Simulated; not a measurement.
# Monolayer SiS2 in a field along the normal: induced dipole (PBEsol)

A gate puts a field across monolayer SiS2. How large is the induced dipole, and what happens to the gap?

All values are computed: unnamed code, PBEsol, plane waves, no spin–orbit coupling; sawtooth field with a dipole correction, atoms held at their zero-field places, cell area 46.72 Å². The field is the one in the vacuum. Energy changes count from the zero-field run.

| field (V/Å) | dipole (e·Å) | energy change (meV) | gap on the path (eV) |
| --- | --- | --- | --- |
| 0.05 | 0.058 | -1.4 | 3.29 |
| 0.1 | ? | ? | ? |
| 0.2 | 0.232 | -23.2 | 3.27 |
| 0.3 | 0.348 | -52.2 | 3.26 |
| 0.4 | 0.464 | -92.8 | 3.25 |

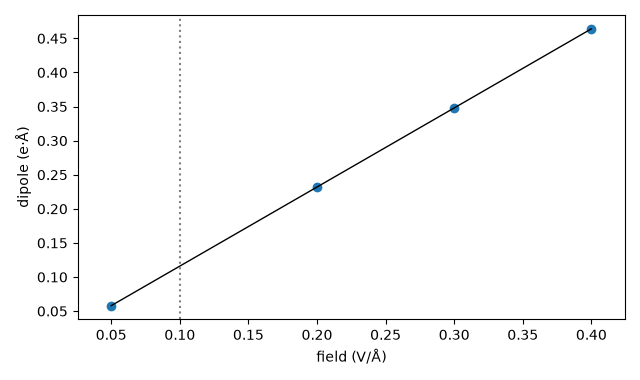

The shown rows (points), the fit (line) and the place of the withheld row (dotted).

**Fit.** A least-squares line through the shown values, as rounded, is dipole = 0.000 + 1.16 × field (V/Å); it misses them by 0.000 e·Å at most. The fit misses the rows by 0.000 e·Å on average, and their plain mean by 0.131 e·Å, so the fit does better. The slope is the electronic polarisability of the cell, α = 1.16 e·Å²/V. It also sets the energy, −αF²/2 for a sheet without a dipole of its own: -92.8 meV at 0.4 V/Å. From the weakest to the strongest field the gap on the path changes by -0.04 eV.

**The withheld row.** The prediction is 0.000 + 1.16 × (0.1) = 0.116 e·Å. The run gave dipole 0.116 e·Å, energy change -5.8 meV, gap on the path 3.28 eV. The miss in dipole is +0.000 e·Å, within the scatter of the fitted rows. The mean of the shown rows would have missed by -0.160 e·Å.

Ions don't move, so the lattice part of the screening is missing; semilocal functionals overestimate polarisabilities somewhat.

Measured cost of this study's runs, whether or not they are used above (SiS2, 12 atoms, cutoff 420 eV), all on 4 threads of Arm Neoverse V2, shared host:

| run | level | k-mesh | runs | wall time |
| --- | --- | --- | --- | --- |
| relaxation of atoms | PBEsol+D3(BJ) | 4×4×1 | 1 | 15 s |
| SCF, states at listed k-points and DOS | PBEsol | 4×6×1 | 1 | 33 s |
| SCF and bands | PBEsol | 4×6×1 | 5 | 73 to 76 s each |
